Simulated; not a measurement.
**How little is enough? Convergence of the optics of BN**

Which mesh, basis and number of bands does the spectrum of BN need?

Calculated with an electronic-structure code; DFT, PBE, plane-wave PAW, default files, scalar-relativistic, independent-particle optical response without local fields.

The database entry behind the starting cell differs from later determinations by our own check (about 0.3 % short, minor phase), so it need not match the best structure at ambient conditions.

### Step 1. The structure

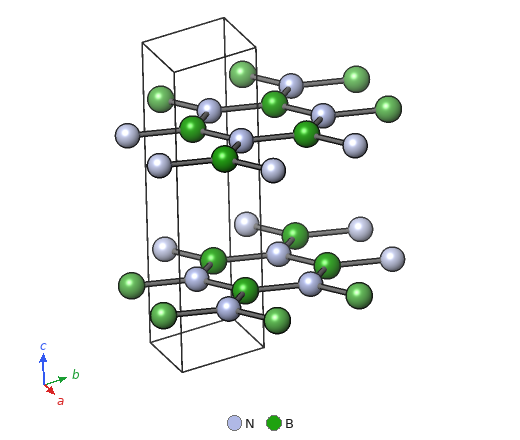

The cell as given, slightly off an axis (nitrogen light blue, boron green). 2×2×1 cells are drawn. Some periodic images of atoms are drawn too.

### Step 2. Ground state and bands

The self-consistent density comes first; it also tells whether there is a gap, which decides the occupations and the need for a Drude term.

Input file input.yaml:

```yaml
crystal:
  lattice:
    - [2.49824, 0.0, 0.0]
    - [-1.24912, 2.1635393048, 0.0]
    - [0.0, 0.0, 6.6357]
  atoms:
    - { symbol: "N", position: [0.6666666667, 0.3333333333, 0.25] }
    - { symbol: "N", position: [0.3333333333, 0.6666666667, 0.75] }
    - { symbol: B, position: [0.6666666667, 0.3333333333, 0.75] }
    - { symbol: B, position: [0.3333333333, 0.6666666667, 0.25] }
kpoints:
  mp_grid: { grid: [10, 10, 4] }
  band_path:
    path:
      - [[0.0, 0.0, 0.0], [0.5, 0.0, 0.0], [0.33333333, 0.33333333, 0.0], [0.0, 0.0, 0.0], [0.0, 0.0, 0.5], [0.5, 0.0, 0.5], [0.33333333, 0.33333333, 0.5], [0.0, 0.0, 0.5]]
      - [[0.5, 0.0, 0.5], [0.5, 0.0, 0.0]]
      - [[0.33333333, 0.33333333, 0.0], [0.33333333, 0.33333333, 0.5]]
    npoints: 5
scf:
  occupations: { method: fermi_dirac, width: 0.05 }
  n_extra_bands: 8
hamiltonian:
  xc: pbe
  pseudopotentials: { kind: paw }
output:
  forces: true
  stress: true
  populations: true
  write_bands: true
```

Run with:

```bash
$ dft run input.yaml --threads 4 --pin off --max-ram 8192MiB --backend cpu --events-out ev --progress --plain --runs-dir out
```

What it wrote:

```text
[...]
Crystal: 4 atoms, lattice volume = 35.866 Å³
Basis set: ecut = 420 eV, 689 PW (Γ), exchange–correlation on 36×36×90 points (8 copies of the dense FFT grid, shifted against one another)
Bands: 16, of which v1, the nominal top of the filled ones, is band 8 counted from 1 (7 counted from 0)
[...]
Space group: P63/mmc (ITA 194), of the structure as read, at distance tolerance 3.3e-5 Å
k-points: 42 of 400
[...]
preconditioner: auto → none  [insulator: Δε(μ)=4.246 eV  Ē_g=18.722 eV  σ=0.050 eV  W_gap=1.00  n_scr=4 (ndim 8)  ℏωp=24.8 eV  f_vac=0.022  D(μ)=0.00/eV (n_scr^D=0)  ε∞_Penn≈2.8]
[...]
SCF 1 converged in 6 iterations: F = -1084.801825 eV  dr2 = 6.83e-11
[...]
SCF converged after 6 iterations
Free energy (F): -1084.801825 eV
[...]
Fermi energy:    6.986478 eV
[...]
```

It took 0.73 s on 4 threads of Arm Neoverse V1, shared host; peak memory 0.24 GiB; 2.3 s of CPU time.

There is a gap, 4.27 eV on the path, so no carriers' term is needed. The cell is left with a pressure of 5.1 GPa, as it stands unrelaxed at this level.

### Step 3. Spectrum

With the density converged, the vertical transitions are summed over the zone.

input.yaml, the sections that differ from step 2:

```yaml
kpoints:
  mp_grid: { grid: [10, 10, 4] }
scf:
  occupations: { method: fixed }
output:
  optics:
    e_range: [0, 15]
    de: 0.05
    sigma: 0.15
    nscf_kmesh: { grid: [15, 15, 5] }
    bands: { spectra_wanted_up_to: 15 }
# crystal, hamiltonian: as in step 2
```

What it wrote:

```text
[...]
Crystal: 4 atoms, lattice volume = 35.866 Å³
Basis set: ecut = 420 eV, 689 PW (Γ)
Bands: 12, of which v1, the nominal top of the filled ones, is band 8 counted from 1 (7 counted from 0)
[...]
k-points: 42 of 400
[...]
SCF 1 converged in 7 iterations: F = -1084.801840 eV  dr2 = 6.09e-12
[...]
SCF converged after 7 iterations
Free energy (F): -1084.801840 eV
[...]
Fermi energy:    4.835877 eV
[...]
(head of the table of spectra)
# eps_inf(xx yy zz) = 4.838024 4.838024 3.018505
# eps_inf_bands = all
# eps_inf_summed_bands(xx yy zz) = 4.779343 4.779343 2.886247
# eps_inf_completed(xx yy zz) = 4.838024 4.838024 3.018505
# k_sum = mesh_cells
# eps2_relative_error = 0.0005
# eps_inf_relative_error = 0.0041
# f_sum_n_eff(xx yy zz) = 12.128877 12.128877 9.188559 of n_electrons = 16.000000
# f_sum_n_eff_momentum_only(xx yy zz) = 13.061187 13.061187 10.712242
# n_bands = 22
# n_bands_set_by = photon_energy
# valid_up_to_ev = 21.064265
# evaluated_top_ev = 47.150000
# all_electron_strengths = true
# band_completion = completed
# lanczos_steps = 8
# wanted_up_to_ev = 15.000000
# change_inside_cells = 0.0015 (estimated)
```

Elapsed: 9 s, on 4 threads; peak memory 0.51 GiB; 33 s of CPU time.

The Im ε has structure finer than the step of the table below, so its rows give means over 1 eV, whole bins alone (the curve runs from 0 to 15 eV). Peaks (eV: height): E ∥ x or y 5.7: 14.4, 14.2: 9.66; E ∥ z 4.9: 1.36, 9.9: 8.13, 13.6: 6.11.

Im ε against photon energy; means over each step:

```
photon energy (eV)  E ∥ x or y    E ∥ z
                 3           0        0
                 4      0.0147  0.00399
                 5        6.24     1.08
                 6        9.93    0.827
                 7        3.07    0.466
                 8        1.46    0.332
                 9       0.852    0.593
                10       0.595     6.31
                11       0.665     4.30
                12       0.689     2.49
                13        3.95     3.43
                14        8.43     4.34
```

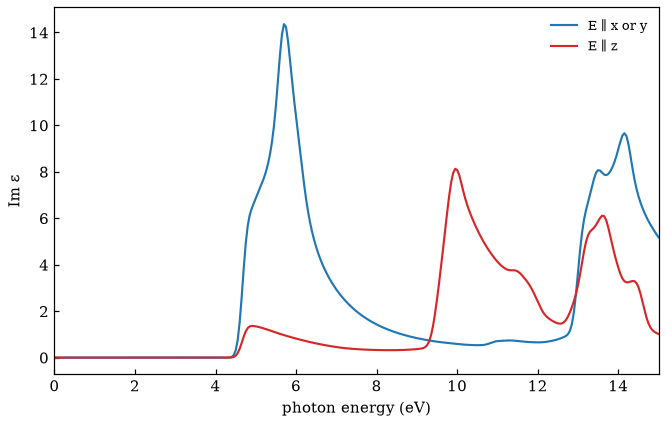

Im ε against photon energy.

### Step 4. K-mesh of the sum at mesh points

A plain sum over mesh points converges slowly, because sharp features of the joint density of states are sampled at few places.

input.yaml: that of step 3 with these lines changed.

```diff
@@ -22,3 +22,4 @@
     sigma: 0.15
-    nscf_kmesh: { grid: [15, 15, 5] }
+    nscf_kmesh: { grid: [6, 6, 2] }
+    kdotp_interpolation: "off"
     bands: { spectra_wanted_up_to: 15 }
```

The other runs of the series differ from it in this setting alone.

| k-mesh of the sum at mesh points | electronic dielectric constant ε∞, mean over x, y and z (by symmetry where fewer were run) | against the last (%) | curve against the last (%) | time | memory (GiB) |
| --- | --- | --- | --- | --- | --- |
| 6×6×2 | 4.222 | -0.22 | 62.8 | 1.4 s | 0.22 |
| 8×8×3 | 4.236 | +0.10 | 42.4 | 1.5 s | 0.22 |
| 11×11×4 | 4.231 | -0.00 | 27.3 | 2.2 s | 0.25 |
| 15×15×5 | 4.231 | +0.00 | 17.3 | 2.8 s | 0.28 |
| 20×20×7 | 4.231 | +0.00 | 9.1 | 4.8 s | 0.36 |
| 27×27×9 | 4.231 | +0.00 | 0.0 | 9.1 s | 0.53 |

The curve's departure is the area between Im ε of a run and of the last, over the area under the last, as far as both reach. Times are for 4 threads of Arm Neoverse V1, shared host.

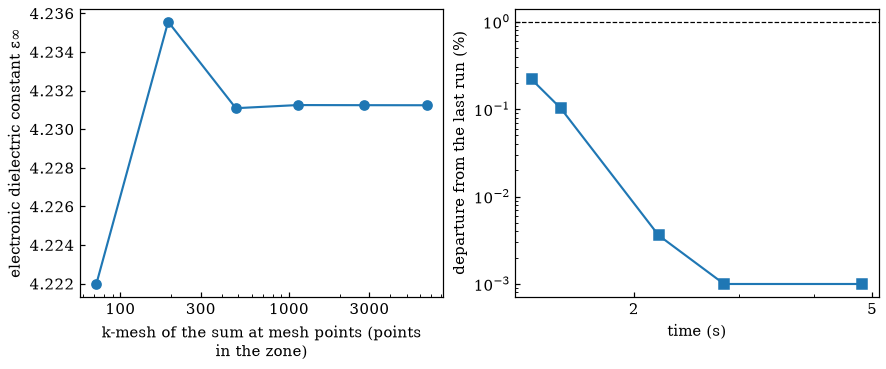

The result against the k-mesh of the sum at mesh points, and its departure from the last run against time; the dashed line marks 1 %.

The Im ε, E ∥ x or y has structure finer than the step of the table below, so its rows give means over 0.5 eV, whole bins alone (the curve runs from 0 to 15 eV). Peaks (eV: height): 6×6×2 4.65: 8.54, 5.70: 22.7, 6.55: 25.1, 13.55: 14.4; 15×15×5 5.25: 10.1, 5.85: 15.6, 6.60: 5.86, 14.10: 11.3, 14.75: 8.86; 27×27×9 5.70: 15.2, 14.10: 9.48.

The runs together, line E ∥ x or y. Im ε, E ∥ x or y against photon energy; means over each step:

```csv
photon energy (eV),6×6×2,15×15×5,27×27×9
4.0,2.8e-4,0,0
4.5,3.66,1.20,1.17
5.0,4.56,6.96,6.88
5.5,8.84,10.2,11.2
6.0,5.86,11.3,10.3
6.5,13.4,4.83,4.96
7.0,3.21,2.69,2.92
7.5,0.461,2.42,2.04
8.0,0.688,0.987,1.45
8.5,0.592,1.24,1.09
9.0,0.277,0.950,0.816
9.5,1.13,0.536,0.722
10.0,0.488,0.637,0.586
10.5,1.20,0.604,0.539
11.0,0.918,0.626,0.686
11.5,0.713,0.731,0.706
12.0,1.09,0.714,0.657
12.5,0.264,0.676,0.824
13.0,5.23,3.71,3.72
13.5,12.1,7.52,7.75
14.0,8.14,9.69,8.82
14.5,2.59,6.83,7.00
```

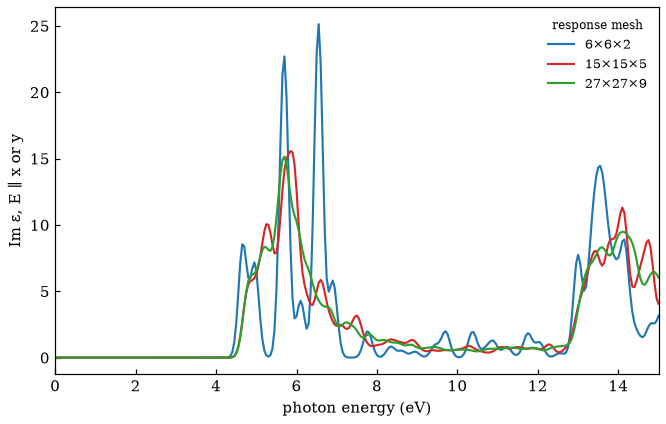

Im ε, E ∥ x or y against photon energy.

Even the cheapest run, 6×6×2, lies within 1 % of the last. The curve still moves by 9 % between the last two runs.

### Step 5. K-mesh with k·p interpolation

Interpolation inside the mesh's cells should converge on much coarser meshes.

input.yaml: that of step 4 with these lines changed.

```diff
@@ -23,3 +23,2 @@
     nscf_kmesh: { grid: [6, 6, 2] }
-    kdotp_interpolation: "off"
     bands: { spectra_wanted_up_to: 15 }
```

The other runs of the series differ from it in this setting alone.

| k-mesh with k·p interpolation | electronic dielectric constant ε∞, mean over x, y and z (by symmetry where fewer were run) | against the last (%) | main peak (eV) | curve against the last (%) | time | memory (GiB) |
| --- | --- | --- | --- | --- | --- | --- |
| 6×6×2 | 4.23 | -0.04 | 5.71 | 0.1 | 2.9 s | 0.34 |
| 9×9×3 | 4.233 | +0.03 | 5.71 | 0.0 | 6 s | 0.36 |
| 12×12×4 | 4.232 | +0.00 | 5.71 | 0.0 | 12 s | 0.47 |
| 15×15×5 | 4.232 | +0.00 | 5.71 | 0.0 | 9 s | 0.51 |
| 21×21×7 | 4.231 | +0.00 | 5.71 | 0.0 | 15 s | 0.75 |

Times are for 4 threads of Arm Neoverse V1, shared host.

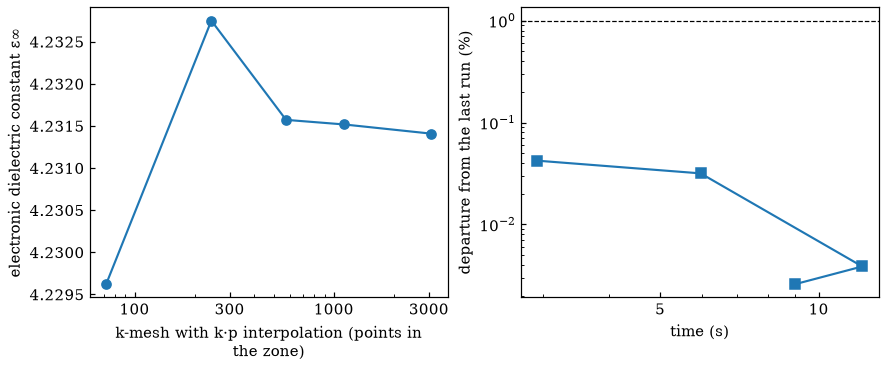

The result against the k-mesh with k·p interpolation, and its departure from the last run against time; the dashed line marks 1 %.

The Im ε, E ∥ x or y has structure finer than the step of the table below, so its rows give means over 1 eV, whole bins alone (the curve runs from 0 to 14.9 eV). Peaks (eV: height): 6×6×2 5.7: 14.3, 14.2: 9.67; 12×12×4 = 21×21×7 5.7: 14.4, 14.2: 9.66.

The runs together, line E ∥ x or y. Im ε, E ∥ x or y against photon energy; means over each step:

```csv
photon energy (eV),6×6×2,12×12×4 = 21×21×7
3,0,0
4,0.0145,0.0146
5,6.24,6.24
6,9.92,9.93
7,3.08,3.07
8,1.46,1.46
9,0.853,0.852
10,0.596,0.595
11,0.664,0.665
12,0.691,0.689
13,3.95,3.95
14,8.42,8.43
```

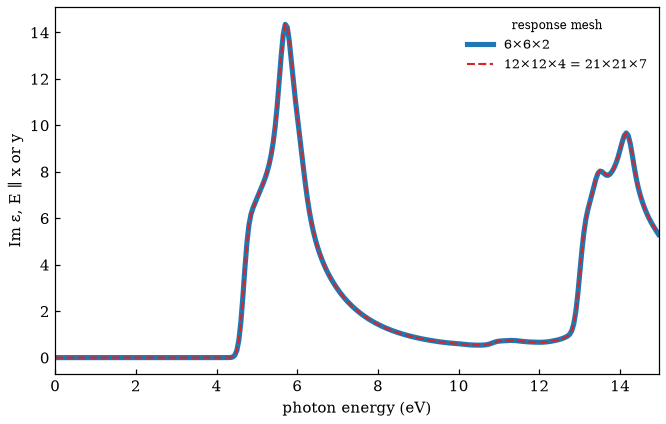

Im ε, E ∥ x or y, plotted against photon energy.

Even the cheapest run, 6×6×2, lies within 1 % of the last. The whole curve is within 5 % from 6×6×2 on.

### Step 6. Number of bands

Each empty band adds transitions at higher energy and a little to the static response.

input.yaml: that of step 5 with these lines changed.

```diff
@@ -22,3 +22,3 @@
     sigma: 0.15
-    nscf_kmesh: { grid: [6, 6, 2] }
-    bands: { spectra_wanted_up_to: 15 }
+    nscf_kmesh: { grid: [15, 15, 5] }
+    bands: { spectra_wanted_up_to: 6 }
```

The other runs of the series differ from it in this setting alone.

```
number of bands  ε∞ from the summed bands alone  against the last (%)  main peak (eV)   time  memory (GiB)
       14 bands                           3.839                 -9.10            5.71  6.4 s           0.4
       17 bands                           4.049                 -4.15            5.71  7.4 s          0.46
       22 bands                           4.148                 -1.79            5.71    9 s          0.51
       33 bands                           4.207                 -0.40            5.71   13 s          0.58
       52 bands                           4.224                 +0.00            5.71   23 s          0.69
```

Times are for 4 threads of Arm Neoverse V1, shared host.

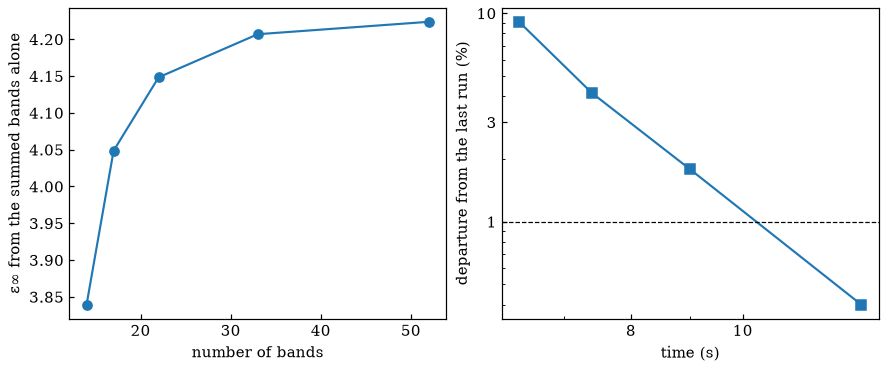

The result against the number of bands, and its departure from the last run against time; the dashed line marks 1 %.

The runs together, line E ∥ x or y. Im ε, E ∥ x or y against photon energy; read off at these points:

```
photon energy (eV)  14 bands  22 bands = 52 bands
             4.250    1.8e-4               1.8e-4
             4.500     0.308                0.307
             4.750      4.92                 4.92
             5.000      6.86                 6.86
             5.250      8.00                 8.00
             5.500      10.9                 10.9
             5.700      14.4                 14.4
             5.750      14.2                 14.2
             6.000      10.4                 10.4
             6.250      6.81                 6.81
             6.500      4.75                 4.75
```

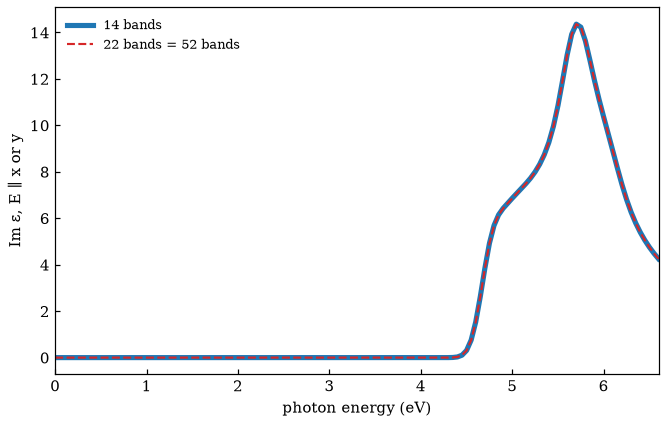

Im ε, E ∥ x or y, plotted against photon energy.

From 33 bands on, the result stays within 1 % of the last run, at 55 % of its time. With the program's estimate for the higher bands added, the runs give 4.230 to 4.232, so the estimate removes most of this error.

### Step 7. Basis size

The basis has to describe filled and empty states alike.

input.yaml: that of step 6 with these lines changed.

```diff
@@ -17,2 +17,4 @@
   pseudopotentials: { kind: paw }
+basis:
+  ecutwfc: 230.0
 output:
@@ -23,2 +25,2 @@
     nscf_kmesh: { grid: [15, 15, 5] }
-    bands: { spectra_wanted_up_to: 6 }
+    bands: { spectra_wanted_up_to: 15 }
```

The other runs of the series differ from it in this setting alone.

| basis size | electronic dielectric constant ε∞, mean over x, y and z (by symmetry where fewer were run) | against the last (%) | main peak (eV) | curve against the last (%) | time | memory (GiB) |
| --- | --- | --- | --- | --- | --- | --- |
| 230 eV | 4.265 | +0.80 | 5.70 | 8.6 | 5 s | 0.48 |
| 290 eV | 4.235 | +0.07 | 5.70 | 1.5 | 7.7 s | 0.49 |
| 360 eV | 4.232 | +0.00 | 5.71 | 0.2 | 8.5 s | 0.5 |
| 420 eV | 4.232 | +0.00 | 5.71 | 0.0 | 9 s | 0.51 |
| 520 eV | 4.232 | +0.01 | 5.71 | 0.0 | 10 s | 0.53 |
| 670 eV | 4.231 | +0.00 | 5.71 | 0.0 | 13 s | 0.56 |

Times are for 4 threads of Arm Neoverse V1, shared host.

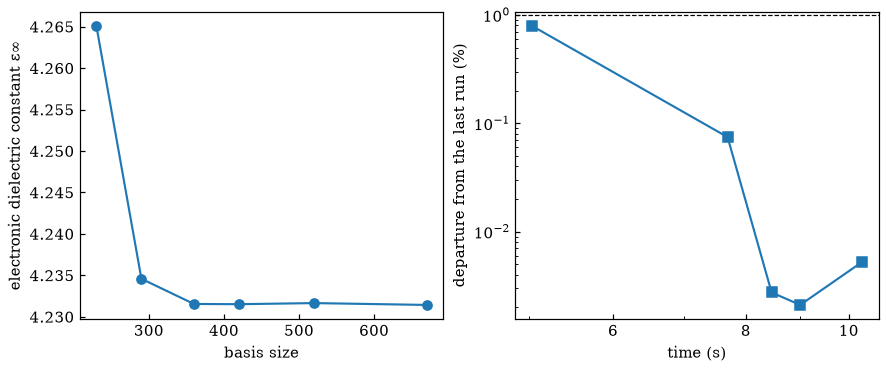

The result against the basis size, and its departure from the last run against time; the dashed line marks 1 %.

Even the cheapest run, 230 eV, lies within 1 % of the last. The whole curve is within 5 % from 290 eV on.

### Step 8. K-mesh of the static perturbation run

This series holds local fields and the functional's kernel, unlike the sums above. Perturbation theory needs no empty bands, but the field response converges with the mesh more slowly than the energy.

input.yaml, the sections that differ from step 7:

```yaml
kpoints:
  mp_grid: { grid: [6, 6, 2] }
dielectric:
  field_mesh: kpoints
# crystal, scf, hamiltonian: as in step 7
# basis: removed
# output: removed
```

The other runs of the series differ from it in this setting alone.

```
k-mesh of the static perturbation run  electronic dielectric constant ε∞, mean over x, y and z (by symmetry where fewer were run)  against the last (%)   time  memory (GiB)
                                6×6×2                                                                                       3.984                 -1.78  1.4 s          0.26
                                7×7×3                                                                                       4.015                 -1.01  2.1 s          0.28
                              10×10×4                                                                                        4.05                 -0.16  4.9 s          0.38
                              14×14×5                                                                                       4.056                 +0.00   11 s          0.58
```

Times are for 4 threads of Arm Neoverse V1, shared host.

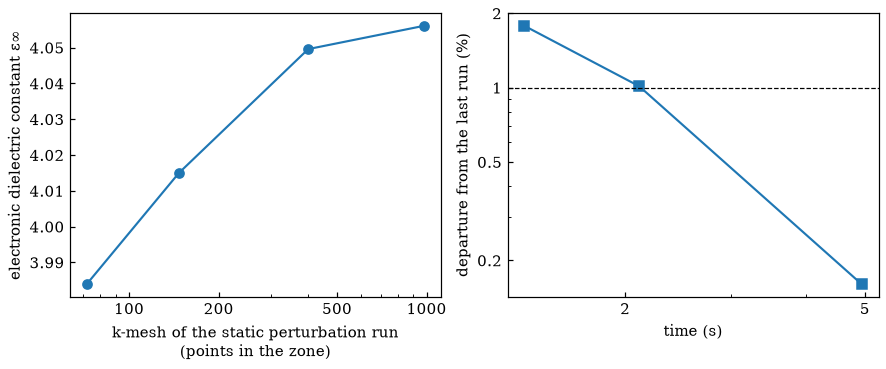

The result against the k-mesh of the static perturbation run, and its departure from the last run against time; the dashed line marks 1 %.

From 10×10×4 on, the result stays within 1 % of the last run, at 44 % of its time.

### Step 9. What came out

```yaml
k_mesh_of_the_sum_at_mesh_points: 6×6×2 (4.222, 1.4 s)
k_mesh_with_k_p_interpolation: 6×6×2 (4.230, 2.9 s)
number_of_bands: 33 bands (4.207, 13 s)
basis_size: 230 eV (4.265, 5 s)
k_mesh_of_the_static_perturbation_run: 10×10×4 (4.050, 4.9 s)
```

**Reading.** Settings that hold the static response within 1 %: number of bands (summed bands alone): 33 bands; k-mesh of the static perturbation run: 10×10×4; basis size: 230 eV; k-mesh of the sum at mesh points: 6×6×2; k-mesh with k·p interpolation: 6×6×2. The static response is most sensitive to the number of bands (summed bands alone), where the cheapest run is off by 9.1 %. For the whole curve within 5 %: k-mesh with k·p interpolation: 6×6×2; basis size: 290 eV. Converging each setting alone doesn't prove that they hold together. Convergence concerns the numerics only. In the base spectrum excitons and phonon-assisted transitions are missing, and so are local fields; PBE gaps are as a rule too small, which pulls the onset down and ε∞ up. In the base run ε includes the program's bounded estimate of what the bands above those summed add.

[Logs are printed without paths, hosts, clocks, repeated set-up lines and the standing remarks that a program may print on its own settings, such as how far it seeks lower states.]

[Hosts, paths, dates, database ids (printed as entryN), source tags and the programs' standing remarks are cut or masked in the printed files.]
